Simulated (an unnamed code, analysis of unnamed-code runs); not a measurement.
**Sr_i (6-fold void) in SrAl2S4 (Cccm): charge-transition levels and formation energies**

Charge states of Sr_i (6-fold void) in SrAl2S4 (Cccm), set against the band edges. Model: a cell of 56 host atoms with 1 Sr put in.

Method: place-levels on PBEsol runs: charge-transition levels and formation energies with image-charge correction and potential alignment at the atomic sites, in the unnamed code.

### 1. Set-up

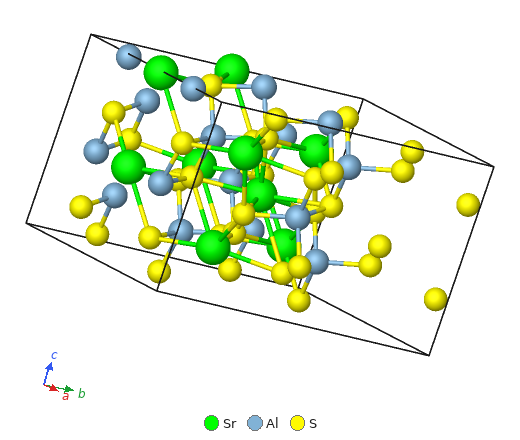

The starting structure, seen slightly off an axis (strontium green, aluminium light blue, sulfur yellow). Bonds to atoms that aren't drawn are left out.

The cell holds 57 atoms: 9 Sr, 16 Al and 32 S. Cell: a = 14.695 Å, b = 11.978 Å, c = 11.937 Å, α = 75.8°, β = 52.2°, γ = 52.0°. It derives from SrAl2S4 (space group Cccm). Nearest the centre at fractional (0.111, 0.111, 0.889): Sr57 at 0.00 Å, S30 at 2.94 Å, S27 at 2.94 Å, Sr3 at 2.97 Å, Sr2 at 2.97 Å, S46 at 3.04 Å, S45 at 3.04 Å, S44 at 3.21 Å.

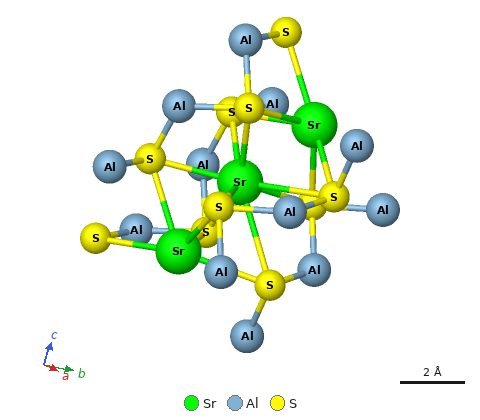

The atoms within 5 Å of the centre.

Known beforehand: the electronic dielectric constant, (5.15, 4.65, 4.64), and the static one, (9.32, 8.46, 7.92), from a response run on this crystal (DFPT, PBEsol) at that run's own cell.

The cell's shortest repeat is 11.8 Å.

### 2. The runs of each charge state

A transition level is the Fermi level at which two charge states cost the same, so each charge needs its own total energy, at its own relaxed structure.

Each atom starts 0.05 Å or so off its site in a random direction: a symmetric start keeps its symmetry, and would miss off-centre moves and Jahn–Teller distortions. Forces are taken at the zone centre alone. The cell holds 1 electron fewer than the neutral one, with a uniform background that keeps it neutral on the whole. The electron count is odd, so at least one spin is unpaired; this run locks the moment at 1 μB.

The sampling was tested on the host first: at the k-points planned (1x1x1 Gamma-centred) its energy lies 0.005 eV an atom from the dense-mesh value, under the bound of 0.02 eV set for this test; that bounds the host's error, not the defect's.

One state's input; the others differ in charge, spin, start and seed, and in occupations where the table says so.

qp1_M1.relax_smeared/input.yaml reads:

```yaml
crystal:
  lattice:
    - [0.0, 10.36681709, 10.41477452]
    - [5.91708563, 0.0, 10.41477452]
    - [5.91708563, 10.36681709, 0.0]
  atoms:
    - { symbol: Sr, position: [0.375, 0.875, 0.125] }
    - { symbol: Sr, position: [0.375, 0.875, 0.625] }
    - { symbol: Sr, position: [0.875, 0.375, 0.125] }
[... 5 atom lines left out ...]
    - { symbol: Al, position: [0.11860939, 0.88139061, 0.11981368] }
    - { symbol: Al, position: [0.11860939, 0.88139061, 0.61981368] }
    - { symbol: Al, position: [0.61860939, 0.38139061, 0.11981368] }
[... 2 atom lines left out ...]
    - { symbol: Al, position: [0.38139061, 0.61860939, 0.88018632] }
    - { symbol: Al, position: [0.88139061, 0.11860939, 0.38018632] }
    - { symbol: Al, position: [0.88139061, 0.11860939, 0.88018632] }
[... 1 atom line left out ...]
    - { symbol: Al, position: [0.36981368, 0.13018632, 0.86860939] }
[... 3 atom lines left out ...]
    - { symbol: Al, position: [0.13018632, 0.36981368, 0.63139061] }
[... 1 atom line left out ...]
    - { symbol: Al, position: [0.63018632, 0.86981368, 0.63139061] }
[... 2 atom lines left out ...]
    - { symbol: S, position: [0.82363615, 0.17636385, 0.09106717] }
[... 2 atom lines left out ...]
    - { symbol: S, position: [0.17636385, 0.82363615, 0.90893283] }
[... 3 atom lines left out ...]
    - { symbol: S, position: [0.34106717, 0.15893283, 0.57363615] }
[... 3 atom lines left out ...]
    - { symbol: S, position: [0.15893283, 0.34106717, 0.92636385] }
[... 3 atom lines left out ...]
    - { symbol: S, position: [0.41743096, 0.91743096, 0.83256904] }
[... 1 atom line left out ...]
    - { symbol: S, position: [0.91743096, 0.41743096, 0.83256904] }
    - { symbol: S, position: [0.08256904, 0.08256904, 0.16743096] }
    - { symbol: S, position: [0.08256904, 0.08256904, 0.66743096] }
[... 10 atom lines left out ...]
    - { symbol: Sr, position: [0.110877, 0.110877, 0.889123] }
  host:
    repeats: [1, 1, 1]
    atoms:
      - { symbol: Sr, position: [0.375, 0.875, 0.125] }
      - { symbol: Sr, position: [0.375, 0.875, 0.625] }
      # ... 54 more atoms of the perfect host
total_charge: 1
basis:
  ecutwfc: 420
  xc_grid: 2
hamiltonian:
  xc: pbesol
kpoints:
  mp_grid: { grid: [1, 1, 1] }
magnetization:
  spin_polarized: true
  initial_magnetization: 1
  spin_locking: { lock_magnetization: hard }
scf:
  occupations: { method: fermi_dirac, width: 0.01 }
  max_iter: 80
output:
  forces: true
  charged_corrections:
    epsilon: [5.15, 4.65, 4.64]
    static_epsilon: [9.32, 8.46, 7.92]
    defect_position: [0.110877, 0.110877, 0.889123]
relax:
  f_tol: 0.01
  max_steps: 80
  random_displacement: { amplitude: 0.05, seed: 4938 }
checkpoint:
  write: "../qp1_M1.relax_smeared.run"
  compress: false
  write_wavefunctions: true
  write_every: 100000
```

Command:

```console
$ dft run input.yaml --threads 4 --pin off --max-ram 7536MiB --backend cpu --events-out ev --progress --plain --runs-dir out
```

The run of this state that the levels use, under PBEsol:

qp1_M1.point/input.yaml reads:

```yaml
crystal:
  checkpoint: "../qp1_M1.relax_smeared.run"
  host: checkpoint
total_charge: 1
basis:
  ecutwfc: 420
  xc_grid: 2
hamiltonian:
  xc: pbesol
kpoints:
  mp_grid: { grid: [1, 1, 1] }
magnetization:
  spin_polarized: true
  initial_magnetization: 1
  spin_locking: { lock_magnetization: hard }
scf:
  occupations: { method: fermi_dirac, width: 0.01 }
  max_iter: 80
output:
  forces: true
  eigenvalues: true
  charged_corrections:
    epsilon: [5.15, 4.65, 4.64]
    static_epsilon: [9.32, 8.46, 7.92]
    defect_position: [0.110877, 0.110877, 0.889123]
  eigenstates: { localisation: true }
  populations: true
  efg: {}
  band_densities: [{ bands: [v1, v1] }, { bands: [c1, c1] }]
  write_density: true
  write_potential: true
  volumetric_format: npy
  elf: true
checkpoint:
  read: "../qp1_M1.relax_smeared.run"
  write: "../qp1_M1.point.run"
  compress: false
  write_wavefunctions: false
  write_every: 100000
```

Relaxations under PBEsol at the zone centre alone; times on 4 threads of Arm Neoverse V2, shared host:

```csv
charge,moment (μB),occupations,outcome,steps,largest displacement against the far atoms (Å),time
+1,1,fermi-dirac,converged,6,0.61,79 s
+2,0,fermi-dirac,converged,6,0.57,34 s
```

Single points under PBEsol at the zone centre alone; times on 4 threads of Arm Neoverse V2, shared host:

```csv
charge,moment (μB),occupations,outcome,time
+1,1,fermi-dirac,converged,18 s
+2,0,fermi-dirac,converged,6.1 s
```

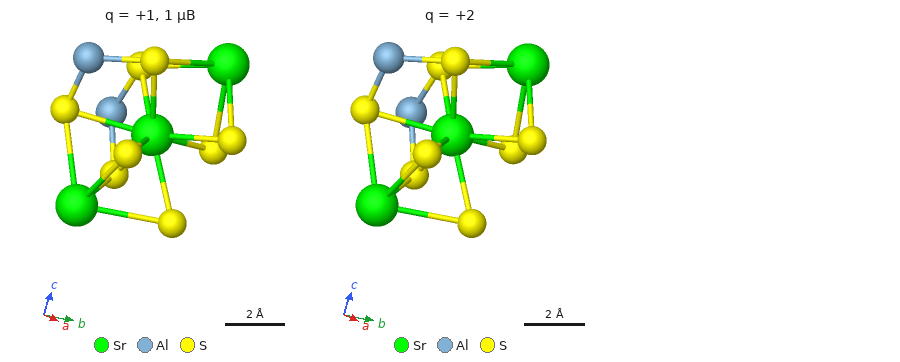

The structures near the centre after relaxation with PBEsol, by charge.

Distances (Å) from Sr57 to the nearest atoms after relaxation with PBEsol:

```csv
charge,moment (μB),1.,2.,3.,4.,5.,6.
+1,1,S 3.06,S 3.06,S 3.06,S 3.06,S 3.11,S 3.11
+2,0,S 3.04,S 3.04,S 3.04,S 3.04,S 3.09,S 3.09
```

### 3. Levels against the band edges, PBEsol

A charged cell interacts with its images and the background, and its potential has another zero than the host's. place-levels removes the first by a point-charge model, screened by the static dielectric constant since the ions have relaxed around the charge, and the second by comparing potentials at atoms far from the defect.

The host is a run of the defect-free crystal in the same cutoffs, grids and k-points, so that basis and sampling errors cancel in part in the differences. Its band edges come from a run of the primitive cell that searches the zone for them. The host is run in a cell of 28 atoms on a matching mesh. Chemical potentials are energies per atom of Sr (fcc), run with the same functional and cutoff.

levels.point.yaml reads:

```yaml
host:
  run: host.point.run
  levels_from: { run: edges.point.run }
states: [qp1_M1.point.run, qp2.point.run]
geometry_from:
  qp1_M1.point.run: qp1_M1.relax_smeared.run
  qp2.point.run: qp2.relax_smeared.run
  host.point.run: host.relax.run
chemical_potentials:
  Sr:
    energy: -3492.215259
    dataset: "<sha256 of the dataset>"
epsilon: [5.15, 4.65, 4.64]
static_epsilon: [9.32, 8.46, 7.92]
vertical:
  - { from: qp1_M1.point.run, to: qp1_M1.point_neutral.run }
  - { from: qp2.point.run, to: qp2.point_neutral.run }
```

Command:

```console
$ dft place-levels levels.point.yaml -- --threads 4 --pin off --max-ram 7536MiB
```

Numbers of over 12 decimals in the logs are rounded to 6 here.

Log:

```text
[... repeated set-up lines and file paths are left out, and long positions are rounded to six places ...]
(+2/+1) 2.490 eV above the valence edge, 1.310 eV under the conduction edge
formation energy of charge +2: -5.225 eV with the Fermi level at the valence edge
formation energy of charge +1: -2.735 eV with the Fermi level at the valence edge
vertical +1 to 0: no energy, since no alignment is typed
  the change from vertical[0].from (qp1_M1.point.run) to vertical[0].to (qp1_M1.point_neutral.run): by its potential at epsilon [5.15, 4.65, 4.64] it stands at 0.560 0.559 0.309, with an rms radius of about 6.7 Å (3.9 3.9 3.9 Å across the planes of the cell's [...]
vertical +2 to 0: no energy, since no alignment is typed
  the change from vertical[1].from (qp2.point.run) to vertical[1].to (qp2.point_neutral.run): by its potential at epsilon [5.15, 4.65, 4.64] it stands at 0.551 0.552 0.302, with an rms radius of about 6.9 Å (4.0 4.0 4.0 Å across the planes of the cell's [...]
  edges by pbesol of host.levels_from (edges.point.run), its mesh sampled to repeats of 31.24 Å (the valence edge +0.035 eV and the conduction edge -0.022 eV from those of the host's own run), gap 3.801 eV; the host is sampled to repeats of 11.83 Å
  the defect's cells are sampled to repeats of 11.83 Å, like sampling
  charge +2: -68235.8337 eV with its correction of +1.429 eV, at epsilon [9.32, 8.46, 7.92], aligned at sites: +0.2678 eV, mean over 14 atomic sites at or beyond 5.92 Å from the defect at [0.1109, 0.1109, 0.8891], with -0.000279 for the charge's moments and [...]
  charge +1: -68228.9024 eV with its correction of +0.512 eV, at epsilon [9.32, 8.46, 7.92], aligned at sites: +0.2888 eV, mean over 14 atomic sites at or beyond 5.92 Å from the defect at [0.1109, 0.1109, 0.8891], with +0.000060 for the charge's moments and [...]
  of states[1] (qp2.point.run): it parts from the run at its places by a charge that spreads by about 4 Å along one vector (1.6 Å or more is wide), by its potential at epsilon [5.15, 4.65, 4.64], taken for that of held ions (one typed too small widens it), [...]
  of states[0] (qp1_M1.point.run): it parts from the run at its places by a charge that spreads by about 3.9 Å along one vector (1.6 Å or more is wide), by its potential at epsilon [5.15, 4.65, 4.64], taken for that of held ions (one typed too small widens [...]
  of vertical[0].from (qp1_M1.point.run): its only k-point is the zone centre, where a defect's energies can be off by tenths of an eV or more: see "From the zone centre to a mesh" in the quickstart; [...]
  of vertical[0].to (qp1_M1.point_neutral.run): its only k-point is the zone centre, where a defect's energies can be off by tenths of an eV or more: see "From the zone centre to a mesh" in the quickstart; [...]
  of vertical[1].from (qp2.point.run): its only k-point is the zone centre, where a defect's energies can be off by tenths of an eV or more: see "From the zone centre to a mesh" in the quickstart; [...]
  of vertical[1].to (qp2.point_neutral.run): its only k-point is the zone centre, where a defect's energies can be off by tenths of an eV or more: see "From the zone centre to a mesh" in the quickstart; [...]
```

Run time: 0.23 s. Hardware: 4 threads of Arm Neoverse V2, shared host.

Levels between the charges placed, in eV above the valence top:

```csv
,gap (eV),(+2/+1)
PBEsol,3.80,2.49
```

Corrections by state:

```csv
charge,moment (μB),image terms and alignment (eV),band filling (eV),ε used,"over the lowest of its charge, as the program ranks them, band filling apart (eV)"
+2,0.0,1.429,-,"principal values (7.92, 8.46, 9.32)",0.000
+1,1.0,0.512,-,"principal values (7.92, 8.46, 9.32)",0.000
```

The charged structures listed were also run neutral, and place-levels reads from each pair, by the potential or the spins, how wide the charge is by which they differ; that can be the carrier of either run.

```csv
charge,rms radius (Å),spread where it is widest against the cell (Å),wide from (Å),reading
+2,6.9,3.99,1.60,wide
+1,6.7,3.86,1.60,wide
```

The neutral runs of these pairs need not share the spin of the lowest neutral state, and very wide values only mean spread over the cell.

From the program's caveats on the states, each cut to its opening words:

- charge +2: it parts from the run at its places by a charge that spreads by about 4 Å along one vector (1.6 Å or more is wide), by its potential at epsilon [5.15, 4.65, [...]
- charge +2, +1 (1 μB): its only k-point is the zone centre, where a defect's energies can be off by tenths of an eV or more
- charge +2: its displacements don't fall off away from the defect: farther atoms stand 0.071 Å off the host's places
- charge +1 (1 μB): it parts from the run at its places by a charge that spreads by about 3.9 Å along one vector (1.6 Å or more is wide), by its potential at epsilon [5.15, 4.65, [...]
- charge +1 (1 μB): its displacements don't fall off away from the defect: farther atoms stand 0.076 Å off the host's places

Chemical potentials of the elements' reference phases, run alike. Formation energies (elemental references), with the Fermi level at the valence top and at the conduction bottom (gap 3.80 eV):

```csv
charge,at valence top (eV),at conduction bottom (eV),correction included (eV)
+2,-5.23,2.38,1.43
+1,-2.73,1.07,0.51
```

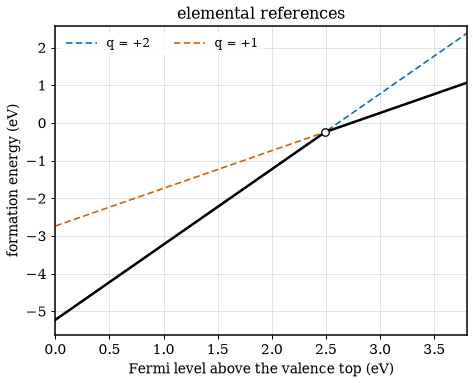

Formation energy against Fermi level; the thick line follows the lowest charge state and circles mark the transition levels.

### 4. Results

| Property | Result |
| --- | --- |
| gap of the host | 3.80 eV (PBEsol) |
| level (plus 2/plus 1) | 2.49 eV above the valence top |
| lowest of the charges placed, just above the valence top (0.02 eV) | +2 |
| lowest of the charges placed, just below the conduction bottom (0.02 eV) | +1 |
| lowest formation energy at mid-gap of the charges run, elemental references | -1.42 eV |

In words: Of the charges placed (+1 and +2), the lowest changes at 2.49 eV (+2/+1) above the valence top, in a gap of 3.80 eV. Charges above +2 and below +1 were not placed, so these runs say nothing of levels that involve them. States placed: +2 at 0 μB; +1 at 1 μB. Other spin states or structures, where not listed, weren't placed. What this leaves open: sampling at the zone centre alone can move energies of charged and open-shell states by tenths of an eV or more in cells of this size; PBEsol makes the gap too small and tends to spread out bound carriers.

[Logs are printed without paths, hosts, clocks, repeated set-up lines and the standing remarks that a program may print on its own settings, such as how far it seeks lower states.]

[Hosts, paths, dates, database ids (printed as entryN), source tags and the programs' standing remarks are cut or masked in the printed files.]

[Where a table of states has a column of steps, it counts the stored structures, which are thinned; the runs took as many ionic steps or more.]

[A defect's name tells the site on which it was built; relaxed atoms can leave that site.]

[For some hosts the program warned that the k-mesh of the response run may be too coarse for force constants and the static dielectric constant; such warnings are not shown here.]
